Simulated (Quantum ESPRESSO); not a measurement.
# LiF (Griceite): phonons by linear response, part 3 of 3

How does LiF (Griceite) vibrate, and is this structure a minimum?

Quantum ESPRESSO 7.5; DFT LDA, scalar-relativistic, plane waves, PseudoDojo norm-conserving pseudopotentials.

So far, highest frequency (cm⁻¹): step 7 (interpolated phonon bands) 672. The relaxed cell has a = 3.905 Å (conventional setting).

## 11. Sum rules set otherwise (asr crystal)

The rule can be imposed in more than one way; the choices should agree where the raw error is small.

Input file dynmat.in:

```
&input
   fildyn = 'x.dyn1'
   asr = 'crystal'
   fileig = 'dynmat.eig'
   lperm = .true.
/
```

Launch:

```bash
$ dynmat.x -in dynmat.in > dynmat.out
```

Log:

```text
[banner, memory and clock lines left out]
Program DYNMAT v.7.5

     Reading Dynamical Matrix from file x.dyn1
     ...Force constants read
     ...epsilon and Z* read
     Acoustic Sum Rule: || Z*(ASR) - Z*(orig)|| =    4.593808E-04
     Acoustic Sum Rule: ||dyn(ASR) - dyn(orig)||=    3.475873E-05
     A direction for q was not specified:TO-LO splitting will be absent

     Polarizability (A^3 units)
     multiply by 0.729305 for Clausius-Mossotti correction
         1.319083    0.000000   -0.000000
         0.000000    1.319083   -0.000000
        -0.000000    0.000000    1.319083

     IR activities are in (D/A)^2/amu units

# mode   [cm-1]    [THz]      IR
    1     -0.00   -0.0000    0.0000
    2     -0.00   -0.0000    0.0000
    3     -0.00   -0.0000    0.0000
    4    342.88   10.2791    4.9245
    5    342.88   10.2791    4.9245
    6    342.88   10.2791    4.9245

Electronic dielectric permittivity tensor (relative, adimensional)
         2.113504    0.000000   -0.000000
         0.000000    2.113504   -0.000000
        -0.000000    0.000000    2.113504

 ... with zone-center polar mode contributions
         8.114908    0.000000    0.000000
         0.000000    8.114908    0.000000
         0.000000    0.000000    8.114908
```

Wall time 0.44 s (1 thread of Arm Neoverse V1, shared host).

Numbers from this step:

* mean static dielectric constant: 8.115

Zone-centre frequencies as printed; negative means imaginary. Modes:

```tsv
mode	frequency (cm⁻¹)
1	0
2	0
3	0
4	342.9
5	342.9
6	342.9
```

Against the first rule no mode moves by more than 0.1 cm⁻¹.

## 12. Modes along a direction of q (1 0 0)

A longitudinal polar mode sets up a macroscopic field that stiffens it; the term hangs on the direction from which q goes to zero.

Input file dynmat.in:

```
&input
   fildyn = 'x.dyn1'
   asr = 'simple'
   fileig = 'dynmat.eig'
   q(1) = 1.0
   q(2) = 0.0
   q(3) = 0.0
/
```

Launch:

```bash
$ dynmat.x -in dynmat.in > dynmat.out
```

Log:

```text
[banner, memory and clock lines left out]
Program DYNMAT v.7.5

     Reading Dynamical Matrix from file x.dyn1
     ...Force constants read
     ...epsilon and Z* read

     Polarizability (A^3 units)
     multiply by 0.729305 for Clausius-Mossotti correction
         1.319083    0.000000   -0.000000
         0.000000    1.319083   -0.000000
        -0.000000    0.000000    1.319083

     IR activities are in (D/A)^2/amu units

# mode   [cm-1]    [THz]      IR
    1     -0.00   -0.0000    0.0000
    2      0.00    0.0000    0.0000
    3      0.00    0.0000    0.0000
    4    342.86   10.2785    4.9245
    5    342.86   10.2785    4.9245
    6    671.85   20.1414    4.9245
```

Run time: 0.44 s. Hardware: 1 thread.

Numbers from this step:

| Property | Result |
| --- | --- |
| highest mode moved by the LO-TO term | 671.9 cm⁻¹ |

Zone-centre frequencies as printed; negative means imaginary. Modes:

```tsv
mode	frequency (cm⁻¹)
1	0
2	0
3	0
4	342.9
5	342.9
6	671.9
```

The field moves one mode, from 343 to 672 cm⁻¹; the others stay.

## 13. The dispersion under another sum rule (asr no)

The sum rule corrects the force constants themselves, so it can shift branches at any wavevector, low ones most.

Input file matdyn.in:

```
&input
   asr = 'no'
   flfrc = 'x.fc'
   flfrq = 'x.freq'
   flvec = 'x.modes'
   q_in_band_form = .true.
   q_in_cryst_coord = .true.
/
8
  0.0000000   0.0000000   0.0000000   8  ! GAMMA
 -0.0000000   0.5000000   0.5000000   8  ! X
 -0.0000000   0.6250000   0.3750000   1  ! U
 -0.3750000   0.3750000  -0.0000000   8  ! K
  0.0000000   0.0000000   0.0000000   8  ! GAMMA
 -0.0000000   0.5000000  -0.0000000   8  ! L
 -0.2500000   0.5000000   0.2500000   8  ! W
 -0.0000000   0.5000000   0.5000000   1  ! X
```

Launch:

```bash
$ matdyn.x -in matdyn.in > matdyn.out
```

Log:

```text
[banner, memory and clock lines left out]
Program MATDYN v.7.5

 mass for atomic type   1 not given; uses mass from file x.fc
 mass for atomic type   2 not given; uses mass from file x.fc
```

Wall time 0.47 s (1 thread).

Numbers from this step:

| Property | Result |
| --- | --- |
| lowest frequency on the path | 3.317 cm⁻¹ |

Matdyn.x, sum rule no. The phonon branches at the labelled points (cm⁻¹):

```tsv
point	branch 1	branch 2	branch 3	branch 4	branch 5	branch 6
Γ	3	3	3	343	343	672
X	253	253	377	380	380	485
U	254	326	356	359	446	453
jump to K	254	326	356	359	446	453
Γ	3	3	3	343	343	672
L	232	232	320	320	399	628
W	290	334	334	399	428	428
X	253	253	377	380	380	485
```

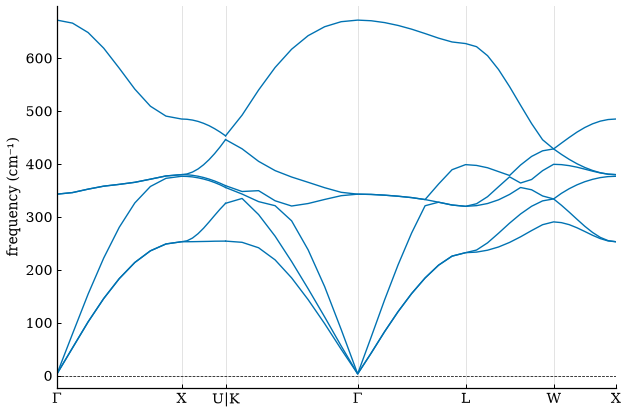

Phonon branches along the path.

At the labelled points the branches move by no more than 3.4 cm⁻¹.

## 14. A changed mass

Force constants don't depend on the masses, so an isotope effect costs no new response.

Input file matdyn.in:

```
&input
   asr = 'simple'
   flfrc = 'x.fc'
   flfrq = 'x.freq'
   flvec = 'x.modes'
   q_in_band_form = .true.
   q_in_cryst_coord = .true.
   amass(1) = 13.88
   amass(2) = 18.998
/
8
  0.0000000   0.0000000   0.0000000   8  ! GAMMA
 -0.0000000   0.5000000   0.5000000   8  ! X
 -0.0000000   0.6250000   0.3750000   1  ! U
 -0.3750000   0.3750000  -0.0000000   8  ! K
  0.0000000   0.0000000   0.0000000   8  ! GAMMA
 -0.0000000   0.5000000  -0.0000000   8  ! L
 -0.2500000   0.5000000   0.2500000   8  ! W
 -0.0000000   0.5000000   0.5000000   1  ! X
```

Launch:

```bash
$ matdyn.x -in matdyn.in > matdyn.out
```

Log:

```text
[banner, memory and clock lines left out]
Program MATDYN v.7.5
```

The job ended after 0.47 s (1 thread).

Numbers from this step:

| Property | Result |
| --- | --- |
| lowest frequency on the path | 0 cm⁻¹ |

Matdyn.x, sum rule simple. The phonon branches at the labelled points (cm⁻¹):

```tsv
point	branch 1	branch 2	branch 3	branch 4	branch 5	branch 6
Γ	0	0	0	273	273	535
X	223	223	304	304	336	385
U	230	281	310	320	331	356
jump to K	230	281	310	320	331	356
Γ	0	0	0	273	273	535
L	226	226	232	232	399	444
W	282	290	301	301	336	336
X	223	223	304	304	336	385
```

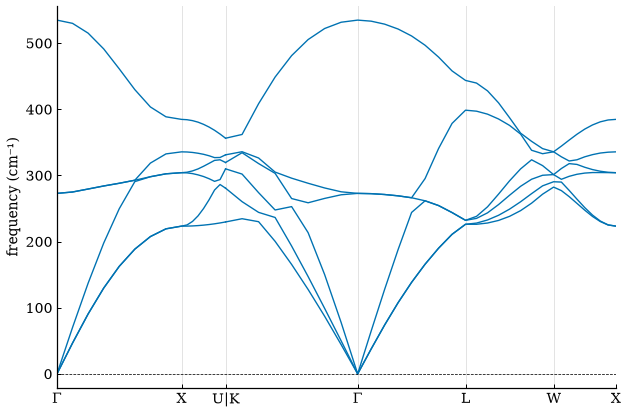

Phonon branches along the path.

The top of the path falls from 672 to 535 cm⁻¹, a ratio of 0.80; a mode of that atom alone would give 0.71.

## 15. Results

```yaml
space_group_after_relaxation: Fm-3m
volume_per_atom: 7.44 Å³
gap_on_the_k_mesh: 9.75 eV
highest_optical_zone_centre_mode_no_lo_to_term: 342.9 cm⁻¹
highest_mode_moved_by_the_lo_to_term: 671.9 cm⁻¹
mean_high_frequency_dielectric_constant: 2.11
largest_born_charge_in_size_third_of_the_trace: 1.04 e
mean_static_dielectric_constant: 8.12
q_mesh: 4×4×4
lowest_mode_on_the_q_mesh_acoustic_ones_at_the_zone_centre_apart: 155.0 cm⁻¹
zero_point_energy_per_atom: 64.9 meV
heat_capacity_at_300_k: 19.7 J/(mol atoms K)
vibrational_entropy_at_300_k: 16.4 J/(mol atoms K)
imaginary_modes_on_the_q_mesh: none
```

LiF (Griceite) is dynamically stable on the 4×4×4 mesh; its spectrum reaches 672 cm⁻¹. At the LDA level the optical modes of LiF (Griceite) at the zone centre (no LO-TO term) lie at 343 cm⁻¹. Along the directions run, the highest mode that the macroscopic field moves lies at 672 cm⁻¹. Lattice motion raises the mean dielectric constant from 2.114 to 8.116. The Born charge of Li is 1.042 e against a formal charge of +1, close to the ionic value. The Lyddane-Sachs-Teller relation holds: (ωLO/ωTO)² is 3.84 and ε₀/ε∞ is 3.84. These are harmonic frequencies at zero temperature: anharmonic shifts and linewidths and thermal expansion are left out.

[Host names and launcher messages were left out of these logs when they were recorded.]

[Logs are printed without paths, hosts, clocks, repeated set-up lines and the standing remarks that a program may print on its own settings, such as how far it seeks lower states.]

[Hosts, paths, dates, database ids (printed as entryN), source tags and the programs' standing remarks are cut or masked in the printed files.]
